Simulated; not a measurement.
# Electron bands of MoS₂

MoS₂, hexagonal, space group P6₃/mmc (No. 194), a = 3.169 Å and c = 12.324 Å. These bands were computed with PBE (a plane-wave cutoff of 420 eV and 12 × 12 × 2 k-points). Dots are the computed points. Zero is the top of the valence band.

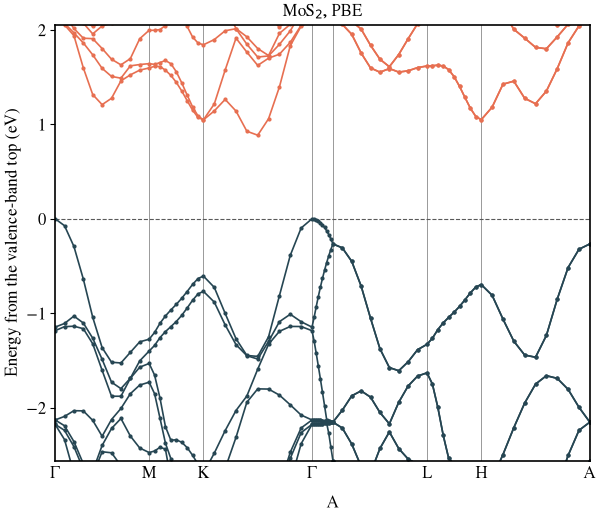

Along this path the valence-band top lies at Γ and the conduction-band bottom between Γ and K (about 50 % of the way from Γ). The gap between them is 0.88 eV and indirect; the smallest vertical gap is 1.65 eV, at K. Gaps from PBE tend to fall short of measured ones, often by a third or more. The run leaves out spin–orbit coupling, which splits some of these bands by up to a few tenths of an eV.

The run (SCF and bands, PBE, MoS2, 6 atoms, k-mesh 12×12×2, cutoff 420 eV) took 4.1 s on 1 × NVIDIA H100 80GB HBM3 (shared by up to 3 runs) with 3 threads of AMD EPYC 7R13 (Zen 3), shared host.
